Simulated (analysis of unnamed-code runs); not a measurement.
# Configuration coordinates: V_O in Na₂WO₄

An O vacancy (V_O) in Na₂WO₄ (Fd3̄m), in a supercell of 56 atoms, PBEsol. The upper curve is the defect before it captures an electron that waits at the conduction-band edge, the lower one after the capture. Points are runs on the straight line between the two relaxed structures, lines harmonic fits. The two panels have one scale, with a break between them.

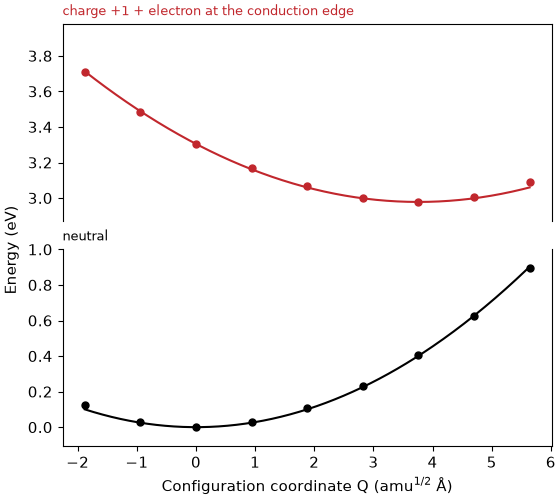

The two minima lie 3.76 amu¹ᐟ² Å apart, and the upper one is 2.98 eV higher. That 2.98 eV is the energy set free when the electron is captured; PBEsol makes gaps too small as a rule, so the true one is probably larger. The curves stay far apart near the minima, so no thermal barrier can be read off; the rate hangs on how far the vibrational states of the two overlap. The curvatures amount to vibrations of 15 meV below and 14 meV above; with the relaxation energies of 0.41 and 0.33 eV this gives Huang–Rhys factors of 26.3 and 23.5. One effective coordinate stands for all vibrations here.

Values given without a source come from calculations.

Measured cost of this study's runs, whether or not they are used above, all on 4 threads of Arm Neoverse V1, shared host:

| run | level | formula | atoms | charge | k-mesh | cutoff | runs | wall time |
| --- | --- | --- | --- | --- | --- | --- | --- | --- |
| relaxation of atoms | PBEsol | Na16W8O31 | 55 | 0 | 1×1×1 | 420 eV | 1 | 33 s |
| relaxation of atoms | PBEsol, spin-polarised | Na16W8O31 | 55 | +1 | 1×1×1 | 420 eV | 1 | 59 s |
| relaxation of atoms | PBEsol | Na16W8O31 | 55 | +2 | 1×1×1 | 420 eV | 1 | 2.2 min |
| write-host-input (post-processing) | PBEsol | Na2WO4 | 14 | 0 | – | – | 2 | 0.72 to 1 s each |
| relaxation of atoms | PBEsol | Na2WO4 | 56 | 0 | 1×1×1 | 420 eV | 1 | 15 s |
| SCF, from a saved state | PBEsol | Na16W8O31 | 55 | 0 | 1×1×1 | 420 eV | 12 | 3.1 to 8.8 s each |
| SCF and fields at the nuclei, from a saved state | PBEsol, spin-polarised | Na16W8O31 | 55 | +1 | 1×1×1 | 420 eV | 1 | 14 s |
| SCF, from a saved state | PBEsol | Na16W8O31 | 55 | +2 | 1×1×1 | 420 eV | 1 | 4.1 s |
| SCF | PBEsol | Na2WO4 | 56 | 0 | 1×1×1 | 420 eV | 1 | 10 s |
| SCF and bands | PBEsol | Na2WO4 | 14 | 0 | 5×5×5 | 420 eV | 1 | 6.5 s |
| place-levels (post-processing) | PBEsol | Na16W8O31 | 55 | 0 | – | – | 1 | 0.35 s |
| SCF, from a saved state | PBEsol, spin-polarised | Na16W8O31 | 55 | +1 | 1×1×1 | 420 eV | 9 | 6.7 to 18 s each |

Each time is that of one step. Some steps read the files of earlier runs, which need not all be listed here.
